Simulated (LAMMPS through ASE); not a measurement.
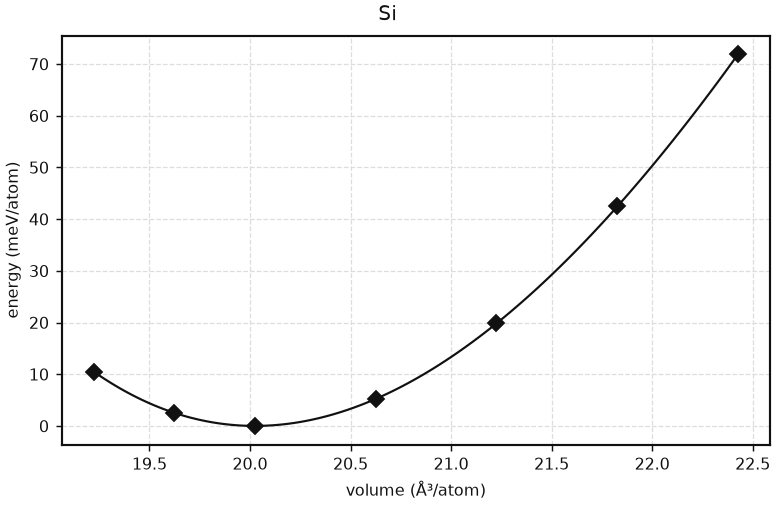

The figure shows the energy against volume for Si, space group Fd-3m (No. 227).

Structure:
```yaml
crystal:
  lattice:
    - [5.44370, 0.00000, 0.00000]
    - [0.00000, 5.44370, 0.00000]
    - [0.00000, 0.00000, 5.44370]
  atoms:
    - { symbol: Si, position: [0.50000, 0.00000, 0.50000] }
    - { symbol: Si, position: [0.25000, 0.75000, 0.75000] }
    - { symbol: Si, position: [0.50000, 0.50000, 0.00000] }
    - { symbol: Si, position: [0.75000, 0.75000, 0.25000] }
    - { symbol: Si, position: [0.25000, 0.25000, 0.25000] }
    - { symbol: Si, position: [0.75000, 0.25000, 0.75000] }
    - { symbol: Si, position: [0.00000, 0.50000, 0.50000] }
    - { symbol: Si, position: [0.00000, 0.00000, 0.00000] }
```

Computed with LAMMPS through ASE ASE 3.29.0, LAMMPS 22 Jul 2025 update 4: interatomic potential or force field; energies at scaled volumes of the given cell, shape and fractions fixed unless a setting frees them, counted from the fit's minimum, third-order Birch-Murnaghan fit.

| setting | value |
| --- | --- |
| method | MEAM |
| potentials | SiC.meam |

How stiff is the solid, and where is its volume at rest?

Answer. A third-order Birch–Murnaghan fit gives V0 = 20.02 Å³/atom, B0 = 97.6 GPa and B′ = 4.3.

The LAMMPS through ASE run behind this took 0.69 s of wall time on one thread of Arm Neoverse V2. The host was shared with other jobs.
